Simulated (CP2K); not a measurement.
## A series of single points on CaC2

System: CaC2 (3 atoms in the cell).
Method: Kohn-Sham DFT of a periodic cell, PBE, GTH-PBE with UZH-TZVP basis, no spin polarisation (CP2K 2026.2).

The 6 runs differ only in the geometry, by an even scaling of the cell at fixed fractional positions. The structure derives from a Materials Project entry.

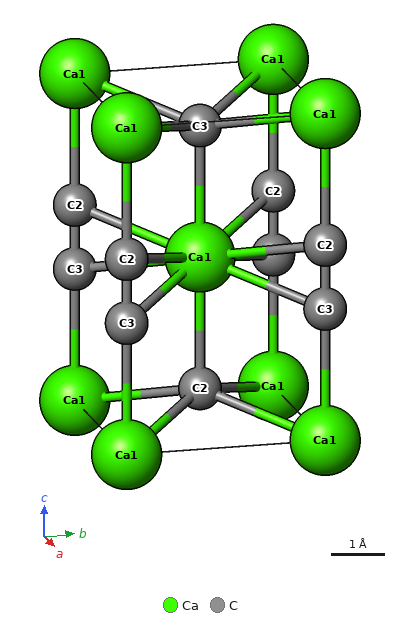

Figure 1. The structure of run 4 (ball-and-stick view of the cell 2 times as large as that of the calculation, set on its symmetry axes, seen slightly off an axis; atoms are numbered from 1 in the order of the input).

**Input of run 4**
```
&GLOBAL
  PROJECT cac2_eos
  RUN_TYPE ENERGY_FORCE
  PRINT_LEVEL LOW
&END GLOBAL
&FORCE_EVAL
  METHOD QS
  STRESS_TENSOR ANALYTICAL
  &DFT
    BASIS_SET_FILE_NAME BASIS_MOLOPT_UZH
    POTENTIAL_FILE_NAME POTENTIAL_UZH
    WFN_RESTART_FILE_NAME previous-RESTART.kp
    &MGRID
      CUTOFF 450
      REL_CUTOFF 60
      NGRIDS 5
    &END MGRID
    &QS
      METHOD GPW
      EPS_DEFAULT 1.0E-10
    &END QS
    &KPOINTS
      SCHEME MONKHORST-PACK 10 10 10
      GAMMA_CENTERED T
      SYMMETRY T
      SYMMETRY_BACKEND SPGLIB
    &END KPOINTS
    &SCF
      SCF_GUESS RESTART
      EPS_SCF 1.0E-6
      MAX_SCF 100
      ADDED_MOS 12
      CHOLESKY OFF
      EPS_EIGVAL 1.0E-7
      &DIAGONALIZATION ON
        ALGORITHM STANDARD
      &END DIAGONALIZATION
      &MIXING ON
        METHOD BROYDEN_MIXING
        ALPHA 0.4
        BETA 1.5
        NBUFFER 8
      &END MIXING
      &SMEAR ON
        METHOD FERMI_DIRAC
        ELECTRONIC_TEMPERATURE [K] 580.226
      &END SMEAR
    &END SCF
    &XC
      &XC_FUNCTIONAL PBE
      &END XC_FUNCTIONAL
    &END XC
    &PRINT
      &KPOINTS ON
      &END KPOINTS
      &MULLIKEN ON
      &END MULLIKEN
      &MO ON
        ENERGIES T
        OCCUPATION_NUMBERS T
        &EACH
          QS_SCF 0
        &END EACH
        ADD_LAST NUMERIC
      &END MO
    &END PRINT
  &END DFT
  &SUBSYS
    &CELL
      A 4.2393683927 0.0000000000 0.0000000000
      B 0.6622005635 4.1873302691 0.0000000000
      C -2.4507844781 -2.0936651346 2.7536278099
      PERIODIC XYZ
    &END CELL
    &COORD
      SCALED
      Ca  0.0000000000 0.0000000000 0.0000000000
      C   0.4021072800 0.4021072800 0.0000000000
      C   0.5978927200 0.5978927200 0.0000000000
    &END COORD
    &KIND Ca
      BASIS_SET TZVP-MOLOPT-PBE-GTH-q10
      POTENTIAL GTH-PBE-q10
    &END KIND
    &KIND C
      BASIS_SET TZVP-MOLOPT-PBE-GTH-q4
      POTENTIAL GTH-PBE-q4
    &END KIND
    &PRINT
      &ATOMIC_COORDINATES ON
      &END ATOMIC_COORDINATES
      &CELL ON
      &END CELL
    &END PRINT
  &END SUBSYS
  &PRINT
    &FORCES ON
    &END FORCES
    &STRESS_TENSOR ON
    &END STRESS_TENSOR
  &END PRINT
&END FORCE_EVAL
```

Command:
```bash
OMP_NUM_THREADS=1 cp2k.psmp -i cac2_eos.inp -o cac2_eos.out
```

Run 2 differs from it as follows:
```diff
-      A 4.2393683927 0.0000000000 0.0000000000
-      B 0.6622005635 4.1873302691 0.0000000000
-      C -2.4507844781 -2.0936651346 2.7536278099
+      A 4.1545581749 0.0000000000 0.0000000000
+      B 0.6489529830 4.1035610943 0.0000000000
+      C -2.4017555790 -2.0517805472 2.6985404118
```

**Results, with one run withheld**

```tsv
run	volume per atom (Å³)	free energy per atom, from the lowest run given (meV)	pressure (GPa)	gap on the mesh (eV)
1	15.016	28.85	8.18	1.23
2	15.335	?	?	?
3	15.655	5.90	3.48	1.32
4	16.294	0.00	−0.40	1.39
5	16.613	2.51	−2.08	1.43
6	16.933	8.21	−3.62	1.46
```

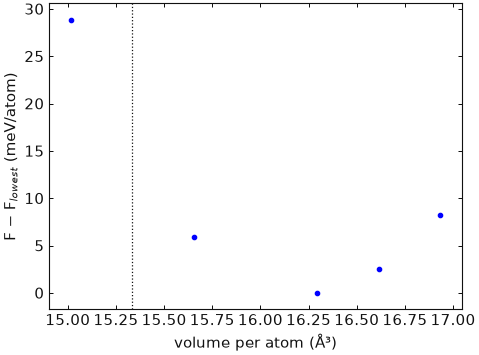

Figure 2. Free energy per atom of the runs given; the dotted line marks run 2.

Estimate the energy of run 2 from the others.

A cubic polynomial in V^(−2/3) (the Birch–Murnaghan form), fitted to the 5 runs given, misses them by at most 0.01 meV per atom. With x = V^(−2/3) − 0.15699 Å⁻², it reads F = 0.29253 + 802.65 x + 4.2679e+05 x² − 2.4815e+05 x³ (meV per atom). At run 2 it gives 15.05 meV per atom, and the run itself gives 15.04. The slope of the fit gives a pressure −dF/dV of 5.72 GPa there, and the run prints 5.72 GPa. The fit has its minimum at 16.222 Å³ per atom, where V d²F/dV² gives 91.4 GPa. Cell shape and fractional positions are held, so this is the stiffness under even scaling; the relaxed bulk modulus wasn't computed. The gap on the mesh goes, without turning, from 1.23 eV in run 1 to 1.46 eV in run 6; run 2 has 1.28 eV. These are gaps of this functional on this mesh, which can miss the band edges; they aren't the measured gap.

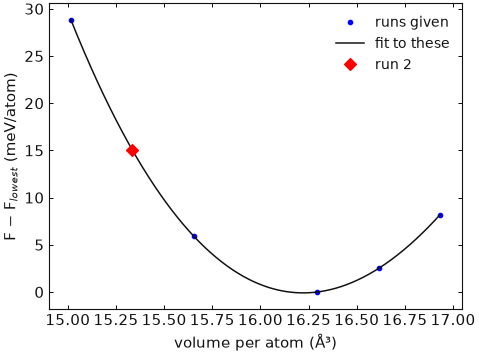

Figure 3. The fit and the withheld run.

**Some lines of the output (run 2)**
```
[...]
 CELL| Volume [angstrom^3]:                                            46.006021
 CELL_REF| Volume [angstrom^3]:                                        46.006021
                        Smear method:                                FERMI_DIRAC
  Step     Update method      Time    Convergence         Total energy    Change
  Fermi energy:                                                 0.17776656721278
  Total energy:                                               -48.12298385090055
  Total energy (extrapolated to T->0):                        -48.12298385013768
 MO| E(Fermi):            0.177767 a.u.          4.837274 eV
```

Timing: 6 timed runs behind this (PBE single point; inputs of 3 atoms) needed 36 to 43 s of wall time each (median 39 s), on one thread of Arm Neoverse V2. The hosts were shared with other jobs, which can slow a run.
